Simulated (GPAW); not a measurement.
# CaS with and without local fields

Oldhamite (CaS) in the cubic space group Fm3̄m, with a = 5.686 Å. The response was computed with PBE in GPAW, with local fields in the random-phase approximation (RPA), on a mesh of 11 × 11 × 11 k-points, with Lorentzian lines of 0.30 eV full width, widened afterwards by a Gaussian of 0.42 eV to dampen the ripples of the k-mesh.

The dashed curve comes from the same bands and matrix elements, but takes the inner field as uniform.

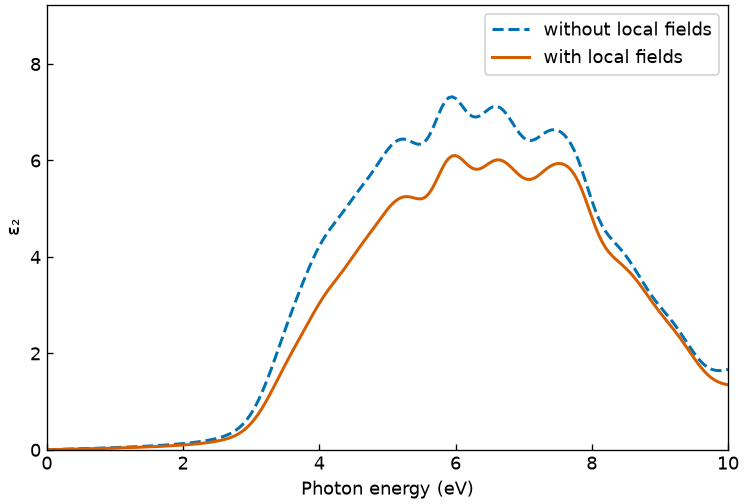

Local fields take the electrons' dielectric constant ε∞ from 5.40 to 4.69, a change of −13.1 %. Over the range shown they shrink the area under ε₂ by 16 %. The tallest peak of ε₂ stays near 6.0 eV while its height goes from 7.32 to 6.10.

Weak waves in the curves can still stem from the k-mesh. The attraction between electron and hole is left out; it would move strength to lower energies. The smallest gap of all, 2.40 eV on the mesh, is indirect; the weak absorption that sets in there needs phonons and is missing here. PBE as a rule gives too small gaps, so direct absorption probably starts at a higher energy in the real crystal.

Measured cost of this study's runs, whether or not they are used above (GPAW, PBE, CaS, 2 atoms, cutoff 500 eV), all on 1 thread of Arm Neoverse V1, shared host:

| run | k-mesh | local-field cutoff | wall time |
| --- | --- | --- | --- |
| SCF | 7×7×7 | – | 6.4 s |
| states at fixed density | 11×11×11 | – | 91 s |
| dielectric function | 11×11×11 | 50 eV | 11 s |

Each time is that of one step. Some steps read the files of earlier runs, which need not all be listed here.
